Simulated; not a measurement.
**Geometry relaxation of AlN**

System: AlN (4 atoms in the cell).
Method: DFT, r2SCAN, plane-wave PAW, default files, scalar-relativistic, no spin polarisation.

The structure derives from an entry of the Crystallography Open Database. It belongs to a series of runs on one base structure; here: functional r2SCAN, ions relaxed at fixed cell.

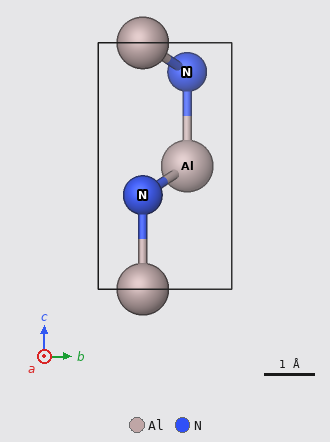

The input geometry (ball-and-stick view of the cell of the calculation, along the a axis). Near neighbours in the crystal (not all of them lie inside the picture): Al has 4 N at 1.89 to 1.90 Å; N has 4 Al at 1.89 to 1.90 Å.

Input file
```yaml
crystal:
  lattice:
    - [3.11, 0.0, 0.0]
    - [-1.555, 2.6933390058, 0.0]
    - [0.0, 0.0, 4.98]
  atoms:
    - { symbol: Al, position: [0.6666666667, 0.3333333333, 0.0] }
    - { symbol: Al, position: [0.3333333333, 0.6666666667, 0.5] }
    - { symbol: "N", position: [0.6666666667, 0.3333333333, 0.382] }
    - { symbol: "N", position: [0.3333333333, 0.6666666667, 0.882] }
kpoints:
  mp_grid: { grid: [12, 12, 7] }
scf:
  occupations: { method: fermi_dirac, width: 0.01 }
hamiltonian:
  xc: r2scan
  pseudopotentials: { kind: paw }
output:
  forces: true
  stress: true
  populations: true
  efg:
    quadrupole_moments_barn: { Al: 0.1466, "N": 0.02044 }
    contact_densities: true
relax:
  f_tol: 0.02
  max_steps: 60
```

Hardware: 1 thread of Arm Neoverse N1, 54 GiB of memory available, shared host.

Launch command:
```bash
dft run input.yaml --threads 1 --pin off --max-ram 3072MiB --backend cpu --events-out ev --progress --plain --runs-dir out
```

The program's output
```
Warning: output.stress: scf.convergence.dr2_threshold = 1e-7 eV (the SCF's general default) is looser than the 4e-10 eV advised for a printed stress (1e-10 eV for each atom of the cell: 4). What an SCF threshold leaves in a stress goes as its square root, and in the free energy as the threshold itself, and one threshold admits the most on a small cell: of the crystals measured, under no hybrid functional and no lock of the moments, on runs that ended without the residual-converged pass, on stresses that held no estimate of that error, the worst erred by over 100 MPa in a component at 1e-7 eV an atom and by under 5 at 1e-10. Every solve of this run answers to scf.convergence.dr2_threshold, and the tensor of one is reported: a single SCF on the reported geometry and on this run's grids (its basis.xc_grid and basis.ecutrho_ratio typed), with scf.convergence.dr2_threshold at 4e-10 eV or tighter, prints it and tightens no other solve. Else set scf.convergence.dr2_threshold to 4e-10 eV or tighter. The threshold is an SCF's pass mark: one that does not reach it within its budget of iterations ends unconverged, or closes short of it on a stop that the run arms, and scf.convergence.dr2_threshold's page says what that costs each kind of run
Engine: dft, aarch64-unknown-linux-gnu
Pseudopotentials: kind: paw
Pseudopotential: Al, paw, valence charge 3, recommended cutoff 500 eV (meta_gga), Al.paw
Pseudopotential: N, paw, valence charge 5, recommended cutoff 500 eV (meta_gga), N.paw
Functional definition: r2SCAN
  parameter k0 = 0.174
  parameter k1 = 0.065
  parameter a1 = 4.9479
  exchange = r2scan_x(k0 = k0, k1 = k1, a1 = a1)
  correlation = r2scan_c
Crystal: 4 atoms, lattice volume = 41.714 Å³
Basis set: ecut = 500 eV, 1087 PW (Γ), exchange–correlation on 96×96×160 points (64 copies of the dense FFT grid, shifted against one another)
Bands: 12, of which v1, the nominal top of the filled ones, is band 8 counted from 1 (7 counted from 0)
Symmetry: 12 space group operations
Space group: P63mc (ITA 186), of the structure as read, at distance tolerance 3.5e-5 Å
k-points: 76 of 1008 (time reversal used)
Non-local potential: Al, projectors of the file, l = 0: 2, l = 1: 2, l = 2: 1
Non-local potential: N, projectors of the file, l = 0: 2, l = 1: 2, l = 2: 1
PAW form: soft (Blöchl's): semilocal exchange-correlation on the pseudo side does not see the compensation charge
PAW frozen core: Al, regenerated for the run's functional (the file was generated under x = pbe(κ = 0.804, μ = 0.2195149727645171), c = pbe(β = 0.06672455060314922))
PAW frozen core: N, regenerated for the run's functional (the file was generated under x = pbe(κ = 0.804, μ = 0.2195149727645171), c = pbe(β = 0.06672455060314922))
PAW one-centre angular grid: Al, 302 points (default); XC on 160 Gauss nodes
PAW one-centre angular grid: N, 302 points (default); XC on 160 Gauss nodes
Initial density: superposition of atomic densities (neutral atoms: chi_scale 0, normalization atom), corrected by the library's trained network
Initial wavefunctions: pseudopotential atomic-orbital guess
Functional: x = r2scan, c = r2scan; τ floored in thin density (d = 2e-4 eV/Å³)
SCF iter   1: F=—  HF=-1856.828422 eV  |F-HF|=—  |Δ(HF+E_count)|=         —  Δρ=6.55e-3  dr2=1.76e-2  dr2_τ=3.12e-1  ethr=1.77e-3  ⟨swp⟩=6.3  Hψ=6332  notcnv=0
preconditioner: auto → none  [insulator: Δε(μ)=4.752 eV  Ē_g=14.212 eV  σ=0.010 eV  W_gap=1.00  n_scr=2 (ndim 8)  ℏωp=23.0 eV  f_vac=0.000  D(μ)=0.00/eV (n_scr^D=0)  ε∞_Penn≈3.6]
SCF iter   2: F=—  HF=-1856.970528 eV  |F-HF|=—  |Δ(HF+E_count)|=   1.42e-1  Δρ=4.50e-3  dr2=3.82e-3  dr2_τ=2.92e-4  ethr=1.10e-4  ⟨swp⟩=3.0  Hψ=2716  notcnv=0
SCF iter   3: F=—  HF=-1856.970199 eV  |F-HF|=—  |Δ(HF+E_count)|=   3.29e-4  Δρ=6.72e-4  dr2=1.39e-4  dr2_τ=5.95e-5  ethr=2.39e-5  ⟨swp⟩=2.0  Hψ=1217  notcnv=0
SCF iter   4: F=—  HF=-1856.970187 eV  |F-HF|=—  |Δ(HF+E_count)|=   1.27e-5  Δρ=1.89e-4  dr2=1.56e-5  dr2_τ=9.16e-7  ethr=8.70e-7  ⟨swp⟩=2.0  Hψ=1458  notcnv=0
iter 5 did not close the SCF: its close was put off for the readings that it lacked (scf_convergence_deferred on its scf_iter line)
SCF iter   5: F=-1856.970182 eV  HF=-1856.970183 eV  |F-HF|=3.70e-7  |Δ(HF+E_count)|=   3.77e-6  Δρ=4.57e-5  dr2=1.02e-6  dr2_τ=1.05e-7  ethr=9.77e-8  ⟨swp⟩=2.0  Hψ=1483  notcnv=0
SCF iter   6: F=-1856.970183 eV  HF=-1856.970183 eV  |F-HF|=1.12e-7  |Δ(HF+E_count)|=   2.61e-8  Δρ=2.15e-5  dr2=2.28e-7  dr2_τ=4.34e-9  ethr=6.40e-9  ⟨swp⟩=1.5  Hψ=2736  notcnv=0
SCF 1 converged in 6 iterations: F = -1856.970183 eV  dr2 = 2.28e-7
  greatest PAW one-centre occupation: 0.794 electrons in one spin orbital (limit 2), on the N atom at site 2 (counted from 0), in its partial waves of l = 0
relax step   1: F+E_penalty+E_count = -1856.97018273 eV  Δ(F+E_penalty+E_count) = +0.000e0 eV  max|allowed force component| = 1.725e-2 eV/Å  Δτ_max = 0.0000 Å  (6 SCF iters, dr2 threshold 1.00e-5 eV, accepted)
Initial density: handed on by an earlier stage of this run
Initial wavefunctions: those handed on with the density
iter 1 solved again at ethr=1.42e-9 eV; its pass at ethr=3.10e-3 eV (dr2=2.28e-7 eV) is discarded
SCF iter   1: F=—  HF=-1856.970183 eV  |F-HF|=—  |Δ(HF+E_count)|=         —  Δρ=2.14e-5  dr2=2.28e-7  dr2_τ=4.33e-9  ethr=1.42e-9  ⟨swp⟩=1.0  Hψ=3732  notcnv=0
preconditioner: auto → none  [insulator: Δε(μ)=4.849 eV  Ē_g=14.160 eV  σ=0.010 eV  W_gap=1.00  n_scr=2 (ndim 8)  ℏωp=23.0 eV  f_vac=0.000  D(μ)=0.00/eV (n_scr^D=0)  ε∞_Penn≈3.6]
SCF iter   2: F=-1856.970183 eV  HF=-1856.970183 eV  |F-HF|=2.20e-9  |Δ(HF+E_count)|=   2.93e-8  Δρ=1.12e-5  dr2=2.24e-8  dr2_τ=8.66e-9  ethr=6.25e-10  ⟨swp⟩=2.7  Hψ=3316  notcnv=0
SCF 2 converged in 2 iterations: F = -1856.970183 eV  dr2 = 2.24e-8
  greatest PAW one-centre occupation: 0.794 electrons in one spin orbital (limit 2), on the N atom at site 3 (counted from 0), in its partial waves of l = 0
relax step   2: F+E_penalty+E_count = -1856.97018281 eV  Δ(F+E_penalty+E_count) = -8.052e-8 eV  max|allowed force component| = 1.724e-2 eV/Å  Δτ_max = 0.0000 Å  (2 SCF iters, accepted)
NSCF: frozen V_eff on 76 k-points
the band table was solved once a step of the walk had ended and its energy, with any forces and stress, was formed, with the checks that follow a solve (5660 applications of the Hamiltonian). They found nothing against the state; the energy, forces and stress were not computed again (output.eigenvalues in the input reference)
iter 1 solved again at ethr=1.40e-10 eV; its pass at ethr=3.10e-3 eV (dr2=2.23e-8 eV) is discarded
SCF iter   1: F=—  HF=-1856.970183 eV  |F-HF|=—  |Δ(HF+E_count)|=         —  Δρ=1.12e-5  dr2=2.24e-8  dr2_τ=8.66e-9  ethr=1.40e-10  ⟨swp⟩=1.0  Hψ=5632  notcnv=0
SCF iter   2: F=-1856.970183 eV  HF=-1856.970183 eV  |F-HF|=7.86e-10  |Δ(HF+E_count)|=   2.74e-9  Δρ=3.72e-6  dr2=4.11e-9  dr2_τ=8.30e-10  ethr=1.40e-10  ⟨swp⟩=3.8  Hψ=2524  notcnv=0
SCF 3 converged in 2 iterations: F = -1856.970183 eV  dr2 = 4.11e-9
```

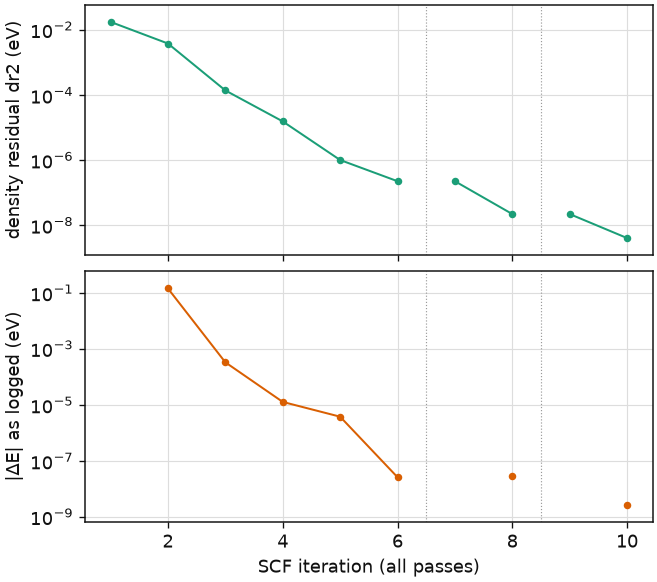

Convergence of the self-consistent field: density residual dr2 and size of the energy change against the SCF iteration. Dotted lines part the SCF passes that the log prints in full.

```
NSCF: frozen V_eff on 76 k-points
the band table was solved once a step of the walk had ended and its energy, with any forces and stress, was formed, with the checks that follow a solve (5956 applications of the Hamiltonian). They found nothing against the state; the energy, forces and stress were not computed again (output.eigenvalues in the input reference)
SCF converged after 2 iterations
Free energy (F): -1856.970183 eV
Harris-Foulkes:  -1856.970183 eV  (|F-HF|=7.86e-10)
Internal energy: -1856.970183 eV  (E = F + TS)
E sigma→0 (E₀):  -1856.970183 eV
Fermi energy:    9.337623 eV
--- Per-component energies (eV) ---
  E_band       = 22.820143
  E_kinetic    = 321.146237
  E_local      = -449.140417  (includes V_loc(G=0)·N_el)
  E_nonlocal   = 108.471401
  E_hartree    = 157.481712
  E_xc         = -197.758120
  E_vxc        = -238.402655  (∫ρ·V_xc dr)
  E_paw        = -1204.899890  (= ΣΔE_a)
  E_vpaw       = -47.018806  (= ΣTr[D̂ρ^β])
  E_aug_tail   = 0.000037  (compensation charges beyond the density's cutoff)
  E_vtau       = 12.801908  (kinetic-family band-sum trace: ∫τ·v_τ [+ j·A + Jᵃ·Aᵃ] dr)
  E_ewald      = -592.091798
  E_core_change = -0.179345  (= ΣΔE_core)
  E_smearing   = -0.000000  (= −TS)
  E_closure    = -0.000000  (closes the sum)
  Σ components = -1856.970183   (vs F -1856.970183, Δ=0.00e0)
--- Forces (eV/Å), atoms counted from 1 ---
  atom   1  Al    -0.00000000     0.00000000     0.01724694
  atom   2  Al     0.00000000     0.00000000     0.01724694
  atom   3  N      0.00000000    -0.00000000    -0.01724024
  atom   4  N     -0.00000000     0.00000000    -0.01724024
  max |Σ_I F_I| component: 1.34e-5 eV/Å
--- Stress (GPa, compression-positive) ---
       -0.548541       0.000000       0.000000
        0.000000      -0.548541       0.000000
        0.000000       0.000000      -0.455763
  P = ⅓ Tr σ = -0.5176 GPa (-5.176 kbar)
--- PAW observables at the nuclei: V_zz in 10²¹ V/m², potentials from the cell's mean, atoms counted from 1 ---
  atom   1  Al V_zz =    +0.510429   η = 0.0000   by run symmetry: allowed   C_q = +1.8094 MHz
            electrostatic potential = -1230.794978 V   contact ρ = 10063.640739 e/Å³
  atom   2  Al V_zz =    +0.510429   η = 0.0000   by run symmetry: allowed   C_q = +1.8094 MHz
            electrostatic potential = -1230.794978 V   contact ρ = 10063.640739 e/Å³
  atom   3  N  V_zz =    -0.010394   η = 0.0000   by run symmetry: allowed   C_q = -0.0051 MHz
            electrostatic potential = -516.631300 V   contact ρ = 1408.991566 e/Å³
  atom   4  N  V_zz =    -0.010394   η = 0.0000   by run symmetry: allowed   C_q = -0.0051 MHz
            electrostatic potential = -516.631300 V   contact ρ = 1408.991566 e/Å³
--- Band table (eV; the first three rows and the last of 76) ---
  k-point 0: bands = ["-9.0640", "-6.9542", "0.8496", "6.0128", "6.0128", "6.6770", "6.6770", "6.9124", "11.7617", "14.4019", "18.4917", "18.9296"]
  k-point 1: bands = ["-8.9855", "-7.1018", "1.1227", "6.0438", "6.0438", "6.4606", "6.6423", "6.6423", "12.1376", "14.4479", "18.3517", "18.8970"]
  k-point 2: bands = ["-8.7561", "-7.4772", "1.8684", "5.4127", "6.1320", "6.1320", "6.5461", "6.5461", "12.9526", "14.5066", "18.0799", "18.8993"]
  k-point 75: bands = ["-6.5704", "-6.5704", "2.0737", "2.0737", "2.7501", "3.2496", "6.0318", "6.0318", "14.6270", "15.3957", "15.6124", "15.6124"]
--- Relaxed structure (2 steps of the walk, 2 accepted, 0 SCFs on fresh bases) ---
  F+E_penalty+E_count = -1856.97018281 eV   max|allowed force component| = 1.724e-2 eV/Å
  atoms:
    - { symbol: Al, position: [0.6666666666666666, 0.3333333333333333, 0.0] }
    - { symbol: Al, position: [0.3333333333333333, 0.6666666666666666, 0.49999999999999994] }
    - { symbol: N, position: [0.6666666666666666, 0.3333333333333333, 0.382] }
    - { symbol: N, position: [0.3333333333333333, 0.6666666666666666, 0.8819999999999999] }
--- Löwdin populations: 4 sites ---
  site symbol       q [e]
     0     Al      1.8493
     1     Al      1.8493
     2      N      6.0803
     3      N      6.0803
  spilling = 0.008799 (of n_electrons = 16.000000)
```

File populations.tsv
```
# site	symbol	l	j	q
# orbitals = lowdin
# n_electrons = 16.000000
# spilling = 0.008799
0	Al	0_3S	-	0.533385
0	Al	1_3P	-	1.315939
1	Al	0_3S	-	0.533385
1	Al	1_3P	-	1.315939
2	N	0_2S	-	1.403842
2	N	1_2P	-	4.676441
3	N	0_2S	-	1.403842
3	N	1_2P	-	4.676441
```

Trajectory as extended XYZ (Å, eV, eV/Å), 2 frames, from step=1 to step=2
```
4
Lattice="3.1100 0.0000 0.0000 -1.5550 2.6933 0.0000 0.0000 0.0000 4.9800" Properties=species:S:1:pos:R:3:forces:R:3 step=1 energy=-1856.97018
Al    1.5550    0.8978    0.0000    0.0000   0.0000   0.0173
Al    0.0000    1.7956    2.4900    0.0000   0.0000   0.0173
N     1.5550    0.8978    1.9024    0.0000   0.0000  -0.0172
N     0.0000    1.7956    4.3924    0.0000   0.0000  -0.0172
4
Lattice="3.1100 0.0000 0.0000 -1.5550 2.6933 0.0000 0.0000 0.0000 4.9800" Properties=species:S:1:pos:R:3:forces:R:3 step=2 energy=-1856.97018
Al    1.5550    0.8978    0.0000    0.0000   0.0000   0.0172
Al    0.0000    1.7956    2.4900    0.0000   0.0000   0.0172
N     1.5550    0.8978    1.9024    0.0000   0.0000  -0.0172
N     0.0000    1.7956    4.3924    0.0000   0.0000  -0.0172
```

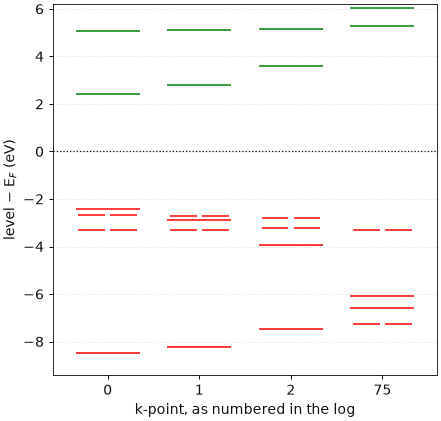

Kohn–Sham levels near the Fermi level (dotted) at the few k-points that the log prints; levels within 0.02 eV of each other stand side by side. Among these points the highest filled and lowest empty levels are 4.85 eV apart, which is the gap on the mesh.

Summary

| quantity | value |
| --- | --- |
| outcome | converged |
| space group (tolerance 0.01 Å) | P6₃mc (186) |
| electrons treated | 16 |
| free energy | −1856.9702 eV |
| Fermi energy | 9.338 eV |
| gap on the k-point mesh | 4.85 eV |
| pressure | −0.52 GPa |
| final volume | 41.71 Å³ |
| field gradient V_zz (10²¹ V/m²) | Al 0.51, Al 0.51, N −0.0104, N −0.0104 |
| largest force (length of the vector) at the end | 0.017 eV/Å |
| final cell | a = 3.110 Å, b = 3.110 Å, c = 4.980 Å, α = 90.00°, β = 90.00°, γ = 120.00° |
| wall time | 40 s |
| peak memory | 0.48 GiB |

Remarks

The program warns: the SCF threshold is looser than advised for the printed stress.
